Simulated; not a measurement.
# BAs: response to strain

Aim: deform BAs (zz strain of +2 %) and compute stress, forces and field gradients with LAPW, PAW and all-electron datasets made for the crystal.

Method: DFT PBE, scalar-relativistic.

### Step 1. The system as given

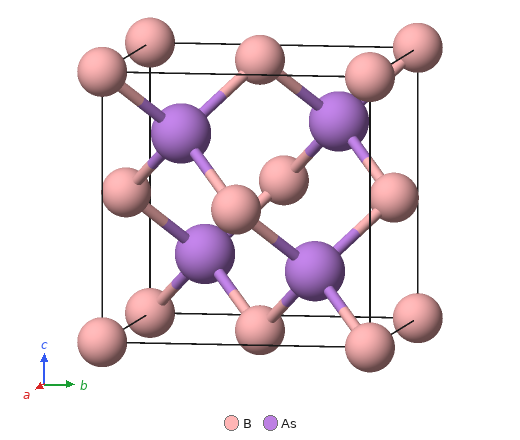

The starting structure, seen slightly off an axis (boron pink, arsenic purple). Atoms on the faces are drawn again on the opposite ones. The cell drawn here is the conventional one.

Coordinates:

```
CELL_PARAMETERS angstrom
0.00000 2.38850 2.38850
2.38850 0.00000 2.38850
2.38850 2.38850 0.00000
ATOMIC_POSITIONS crystal
B 0.00000 0.00000 0.00000
As 0.75000 0.75000 0.75000
```

Atoms are numbered in the order of the input: B1, As2.

### Step 2. The deformed structure

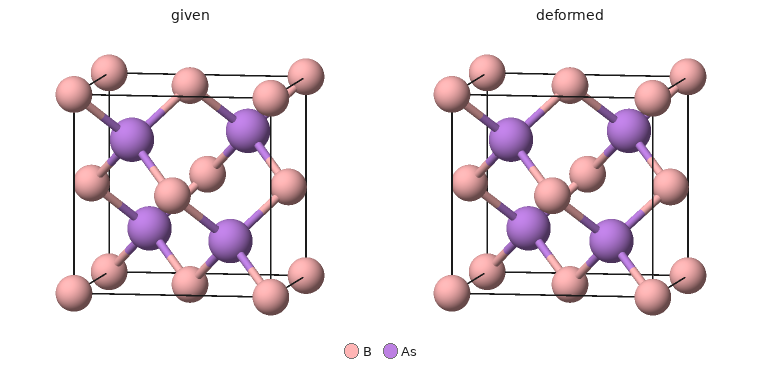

Given and deformed, at one scale.

Space group F-43m before, I-4m2 after.

### Step 3. Full-potential LAPW

input.yaml

```yaml
crystal:
  lattice:
    - [0.0, 2.3885, 2.43627]
    - [2.3885, 0.0, 2.43627]
    - [2.3885, 2.3885, 0.0]
  atoms:
    - { symbol: B, position: [0.0, 0.0, 0.0] }
    - { symbol: As, position: [0.75, 0.75, 0.75] }
kpoints:
  mp_grid: { grid: [15, 15, 15] }
  band_path:
    path:
      - [0.0, 0.0, 0.0]
      - [0.5, 0.0, 0.5]
      - [0.75, 0.25, 0.5]
      - [0.5, 0.5, 0.5]
      - [0.0, 0.0, 0.0]
      - [0.5, 0.5, 0.0]
      - [0.6298539023, 0.6298539023, 0.2597078047]
      - [0.3701460977, 0.3701460977, 0.7402921953]
      - [0.0, 0.0, 0.0]
    npoints: 5
scf:
  occupations: { method: fermi_dirac, width: 0.03 }
hamiltonian:
  xc: pbe
  pseudopotentials: { kind: all_electron, lapw: { basis_error: 0.00025 } }
output:
  forces: true
  stress: true
  eigenvalues: true
```

The run is started by

```console
dft run input.yaml --threads 1 --pin off --max-ram 3072MiB --backend cpu --events-out ev --progress --plain --runs-dir out
```

The log of the run, shortened:

```text
LAPW: plane waves up to 9.820 Å⁻¹, error target 2.5e-4 eV per atom; small_component_spin mean_spin; B in spheres of 0.866 Å, 5 of its electrons in bands, Dirac shells []; As in spheres of 1.216 Å, 23 of its electrons in bands, Dirac shells []
[...]
Pseudopotentials: kind: all_electron
Pseudopotential: B, LAPW, valence charge 5, Koelling and Harmon's equation, gaussian nucleus
Pseudopotential: As, LAPW, valence charge 23, Koelling and Harmon's equation, gaussian nucleus
Functional definition: PBE
[...]
Crystal: 2 atoms, lattice volume = 27.798 Å³
Basis set: ecut = 367.4078614699004 eV, 443 PW (Γ), exchange–correlation at level 2
Bands: 18, of which v1, the nominal top of the filled ones, is band 14 counted from 1 (13 counted from 0)
Symmetry: 8 space group operations
Space group: I-4m2 (ITA 119), of the structure as read, at distance tolerance 3.0e-5 Å
k-points: 288 of 3375 (time reversal used)
[...]
SCF iter   1: F=—  HF=-62200.750887 eV  |F-HF|=—  |Δ(HF+E_count)|=         —  Δρ=6.89e-2  dr2=1.75e0  ethr=6.24e-3  ⟨swp⟩=2.0  Hψ=34396  notcnv=0
[...]
the basis was enlarged: its passes take 263.8 KiB over the memory plan, 1 of 1 planned eigensolver slots
[...]
SCF iter   7: F=-62200.168406 eV  HF=-62200.168406 eV  |F-HF|=1.52e-8  |Δ(HF+E_count)|=   1.70e-6  Δρ=6.66e-6  dr2=1.07e-8  ethr=4.10e-9  ⟨swp⟩=3.0  Hψ=14632  notcnv=0
[...]
NSCF: frozen V_eff on 41 k-points
SCF converged after 7 iterations
Free energy (F): -62200.168406 eV
[...]
E sigma→0 (E₀):  -62200.168406 eV
Fermi energy:    11.983338 eV
[...]
--- Forces (eV/Å), atoms counted from 1 ---
  atom   1  B     -0.00000000     0.00000000     0.00000000
  atom   2  As     0.00000000    -0.00000000     0.00000000
[...]
--- Stress (GPa, compression-positive) ---
        1.402131      -0.000000       0.000000
       -0.000000       1.402131       0.000000
        0.000000       0.000000      -2.749706
  P = ⅓ Tr σ = 0.0182 GPa (0.182 kbar)
--- Band table (eV; the first three rows and the last of 288) ---
  k-point 0: bands = ["-173.9659", "-162.4231", "-117.3402", "-117.3402", "-117.3373", "-24.4023", "-24.3995", "-24.3995", "-24.3810", "-24.3792", "-3.8196", "11.2699", "11.4641", "11.4641", "14.6190", "14.6190", "14.7461", "15.8288"]
[...]
```

It took 74 s on 1 thread of Arm Neoverse V2, shared host; peak memory 0.68 GiB.

This run gives: pressure 0.02 GPa; gap 1.06 eV, indirect from Γ to Γ–X.

### Step 4. PAW on the default files

input.yaml

```yaml
crystal:
  lattice:
    - [0.0, 2.3885, 2.43627]
    - [2.3885, 0.0, 2.43627]
    - [2.3885, 2.3885, 0.0]
  atoms:
    - { symbol: B, position: [0.0, 0.0, 0.0] }
    - { symbol: As, position: [0.75, 0.75, 0.75] }
kpoints:
  mp_grid: { grid: [15, 15, 15] }
scf:
  occupations: { method: fermi_dirac, width: 0.03 }
hamiltonian:
  xc: pbe
  pseudopotentials: { kind: paw }
output:
  forces: true
  stress: true
  eigenvalues: true
  efg: { contact_densities: true }
```

The run is started by

```console
dft run input.yaml --threads 1 --pin off --max-ram 3072MiB --backend cpu --events-out ev --progress --plain --runs-dir out
```

The log of the run:

```text
Engine: dft
Pseudopotentials: kind: paw
Pseudopotential: B, paw, valence charge 3, recommended cutoff 420 eV (normal)
Pseudopotential: As, paw, valence charge 15, recommended cutoff 420 eV (normal)
[... 1 set-up line as earlier in the session ...]
  parameter kappa = 0.804
  parameter beta = 0.06672455060314922
  exchange = pbe_x(kappa = kappa, mu = beta*pi^2/3)
  correlation = pbe_c(beta = beta)
Crystal: 2 atoms, lattice volume = 27.798 Å³
Basis set: ecut = 420 eV, 533 PW (Γ), exchange–correlation on 48×48×48 points (8 copies of the dense FFT grid, shifted against one another)
Bands: 13, of which v1, the nominal top of the filled ones, is band 9 counted from 1 (8 counted from 0)
[... 2 set-up lines as earlier in the session ...]
k-points: 288 of 3375 (time reversal used)
Non-local potential: B, projectors of the file, l = 0: 2, l = 1: 2, l = 2: 1
Non-local potential: As, projectors of the file, l = 0: 2, l = 1: 2, l = 2: 3, l = 3: 1
PAW form: soft (Blöchl's): semilocal exchange-correlation on the pseudo side does not see the compensation charge
PAW one-centre angular grid: B, 110 points (default); XC on 64 Gauss nodes
PAW one-centre angular grid: As, 590 points (default); XC on 64 Gauss nodes
Initial density: superposition of atomic densities (neutral atoms: chi_scale 0, normalization atom), corrected by the library's trained network
Initial wavefunctions: pseudopotential atomic-orbital guess
Functional: x = pbe(κ = 0.804, μ = 0.2195149727645171), c = pbe(β = 0.06672455060314922)
SCF iter   1: F=—  HF=-5012.100602 eV  |F-HF|=—  |Δ(HF+E_count)|=         —  Δρ=7.50e-4  dr2=8.06e-5  ethr=1.77e-3  ⟨swp⟩=5.8  Hψ=21386  notcnv=0
preconditioner: auto → none  [insulator: Δε(μ)=1.057 eV  Ē_g=12.255 eV  σ=0.030 eV  W_gap=1.00  n_scr=8 (ndim 8)  ℏωp=19.9 eV  f_vac=0.001  D(μ)=0.00/eV (n_scr^D=0)  ε∞_Penn≈3.6]
SCF iter   2: F=—  HF=-5012.100638 eV  |F-HF|=—  |Δ(HF+E_count)|=   3.60e-5  Δρ=4.25e-4  dr2=3.02e-5  ethr=4.48e-7  ⟨swp⟩=2.9  Hψ=9054  notcnv=0
SCF iter   3: F=—  HF=-5012.100660 eV  |F-HF|=—  |Δ(HF+E_count)|=   2.21e-5  Δρ=2.29e-4  dr2=4.22e-6  ethr=1.68e-7  ⟨swp⟩=2.4  Hψ=5987  notcnv=0
SCF iter   4: F=—  HF=-5012.100681 eV  |F-HF|=—  |Δ(HF+E_count)|=   2.14e-5  Δρ=4.95e-5  dr2=6.96e-7  ethr=2.34e-8  ⟨swp⟩=2.7  Hψ=6316  notcnv=0
iter 5 did not close the SCF: its close was put off for the readings that it lacked (scf_convergence_deferred on its scf_iter line)
SCF iter   5: F=-5012.100682 eV  HF=-5012.100682 eV  |F-HF|=2.02e-8  |Δ(HF+E_count)|=   2.09e-7  Δρ=1.18e-5  dr2=4.53e-8  ethr=3.87e-9  ⟨swp⟩=2.0  Hψ=6332  notcnv=0
SCF iter   6: F=-5012.100682 eV  HF=-5012.100682 eV  |F-HF|=5.05e-9  |Δ(HF+E_count)|=   2.99e-9  Δρ=4.11e-6  dr2=4.19e-9  ethr=2.52e-10  ⟨swp⟩=2.3  Hψ=11048  notcnv=0
SCF 1 converged in 6 iterations: F = -5012.100682 eV  dr2 = 4.19e-9
SCF converged after 6 iterations
Free energy (F): -5012.100682 eV
Harris-Foulkes:  -5012.100682 eV  (|F-HF|=5.05e-9)
Internal energy: -5012.100682 eV  (E = F + TS)
E sigma→0 (E₀):  -5012.100682 eV
Fermi energy:    11.395137 eV
--- Per-component energies (eV) ---
  E_band       = -215.014610
  E_kinetic    = 151.207576
  E_local      = -1711.180131  (includes V_loc(G=0)·N_el)
  E_nonlocal   = -657.827125
  E_hartree    = 946.545543
  E_xc         = -111.112172
  E_vxc        = -117.241480  (∫ρ·V_xc dr)
  E_paw        = -1915.276711  (= ΣΔE_a)
  E_vpaw       = 226.938143  (= ΣTr[D̂ρ^β])
  E_aug_tail   = 0.000006  (compensation charges beyond the density's cutoff)
  E_ewald      = -1714.457667
  E_smearing   = -0.000000  (= −TS)
  E_closure    = 0.000000  (closes the sum)
  Σ components = -5012.100682   (vs F -5012.100682, Δ=0.00e0)
--- Forces (eV/Å), atoms counted from 1 ---
  atom   1  B     -0.00000000    -0.00000000    -0.00000000
  atom   2  As    -0.00000000    -0.00000000    -0.00000000
  max |Σ_I F_I| component: 3.36e-16 eV/Å
--- Stress (GPa, compression-positive) ---
        1.436364       0.000000      -0.000000
        0.000000       1.436364       0.000000
        0.000000       0.000000      -2.711400
  P = ⅓ Tr σ = 0.0538 GPa (0.538 kbar)
--- PAW observables at the nuclei: V_zz in 10²¹ V/m², potentials from the cell's mean, atoms counted from 1 ---
  atom   1  B  V_zz =    +0.020446   η = 0.0000   by run symmetry: allowed
            electrostatic potential = -326.397515 V   contact ρ = 486.310835 e/Å³
  atom   2  As V_zz =    +0.232429   η = 0.0000   by run symmetry: allowed
            electrostatic potential = -4515.971565 V   contact ρ = 235481.569824 e/Å³
--- Band table (eV; the first three rows and the last of 288) ---
  k-point 0: bands = ["-24.9749", "-24.9721", "-24.9721", "-24.9534", "-24.9514", "-4.4117", "10.6830", "10.8772", "10.8772", "14.0289", "14.0289", "14.1561", "15.2309"]
  k-point 1: bands = ["-24.9747", "-24.9719", "-24.9718", "-24.9534", "-24.9514", "-4.3398", "10.0936", "10.6163", "10.7375", "14.1437", "14.2180", "14.3304", "15.6683"]
  k-point 2: bands = ["-24.9739", "-24.9714", "-24.9709", "-24.9534", "-24.9512", "-4.1258", "8.6718", "10.2668", "10.4114", "14.0949", "14.6662", "14.7391", "16.7166"]
  k-point 287: bands = ["-24.9790", "-24.9582", "-24.9581", "-24.9561", "-24.9485", "-0.4216", "2.3326", "6.6528", "6.9867", "12.4779", "12.8694", "21.8008", "21.8107"]
```

It took 8.6 s on 1 thread of Arm Neoverse V2, shared host; peak memory 0.43 GiB.

In short: pressure 0.05 GPa; gap on the k mesh 1.06 eV (an odd mesh misses the zone boundary); Vzz B1 0.02 (η = 0.00), As2 0.23 (η = 0.00) (10²¹ V/m²).

### Step 5. Datasets made for this crystal

input.yaml: that of step 4 with these lines changed.

```diff
@@ -14,3 +14,3 @@
   xc: pbe
-  pseudopotentials: { kind: paw }
+  pseudopotentials: { kind: all_electron, datasets: crystal }
 output:
```

The run is started by

```console
dft run input.yaml --threads 1 --pin off --max-ram 3072MiB --backend cpu --events-out ev --progress --plain --runs-dir out
```

The log of the run, shortened:

```text
[...]
[... 1 set-up line as earlier in the session ...]
Pseudopotential: B, paw, valence charge 3, recommended cutoff 240 eV (normal), Koelling and Harmon's equation, gaussian nucleus
Pseudopotential: As, paw, valence charge 15, recommended cutoff 240 eV (normal), Koelling and Harmon's equation, gaussian nucleus
[... 1 set-up line as earlier in the session ...]
[...]
Crystal: 2 atoms, lattice volume = 27.798 Å³
Basis set: ecut = 240 eV, 259 PW (Γ), exchange–correlation on 40×40×40 points (8 copies of the dense FFT grid, shifted against one another)
Bands: 8, of which v1, the nominal top of the filled ones, is band 4 counted from 1 (3 counted from 0)
[... 2 set-up lines as earlier in the session ...]
k-points: 288 of 3375 (time reversal used)
[...]
--- Forces (eV/Å), atoms counted from 1 ---
  atom   1  B     -0.00000000     0.00000000     0.00000000
  atom   2  As     0.00000000     0.00000000     0.00000000
[...]
--- Stress (GPa, compression-positive) ---
        1.401270      -0.000000       0.000000
       -0.000000       1.401270       0.000000
        0.000000       0.000000      -2.750266
  P = ⅓ Tr σ = 0.0174 GPa (0.174 kbar)
  It holds what live shells' own plane waves past their cutoff add
--- PAW observables at the nuclei: V_zz in 10²¹ V/m², potentials from the cell's mean, atoms counted from 1 ---
  atom   1  B  V_zz =    +0.018884   η = 0.0000   by run symmetry: allowed
            electrostatic potential = -326.472041 V   contact ρ = 486.333340 e/Å³
  atom   2  As V_zz =    +0.223122   η = 0.0000   by run symmetry: allowed
            electrostatic potential = -4515.862969 V   contact ρ = 235552.874120 e/Å³
--- Band table (eV; the first three rows and the last of 288) ---
  k-point 0: bands = ["-3.8195", "11.2698", "11.4641", "11.4641", "14.6189", "14.6189"]
[...]
```

Wall time 15 s (1 thread of Arm Neoverse V2, shared host); peak memory 0.53 GiB.

This run gives: pressure 0.02 GPa; gap on the k mesh 1.06 eV (an odd mesh misses the zone boundary); Vzz B1 0.02 (η = 0.00), As2 0.22 (η = 0.00) (10²¹ V/m²).

### Step 6. Stress and forces compared

Stress (GPa, compression positive):

```tsv
method	xx	yy	zz	yz	xz	xy
LAPW	1.40	1.40	-2.75	0.00	0.00	0.00
PAW	1.44	1.44	-2.71	0.00	0.00	0.00
crystal datasets	1.40	1.40	-2.75	0.00	0.00	0.00
```

| method | pressure (GPa) | gap on the k mesh (eV) | Vzz B1 (10²¹ V/m²) | Vzz As2 (10²¹ V/m²) | SCF cycles, all passes |
| --- | --- | --- | --- | --- | --- |
| LAPW | 0.02 | 1.06 | – | – | 7 |
| PAW | 0.05 | 1.06 | 0.02 | 0.23 | 6 |
| crystal datasets | 0.02 | 1.06 | 0.02 | 0.22 | 7 |

### Step 7. Results

| quantity | value |
| --- | --- |
| pressure | LAPW 0.02, PAW 0.05, crystal datasets 0.02 GPa |
| largest shear or deviatoric stress (LAPW) | 2.77 GPa |

The largest part of the stress beyond the pressure is 2.77 GPa in size, in the zz component; the atoms are carried along and not relaxed. No run of the undeformed cell stands beside it, so the pressure holds what the given cell had before the change. PAW: stress within 0.04 GPa of LAPW. Crystal datasets: stress within 0.01 GPa of LAPW.
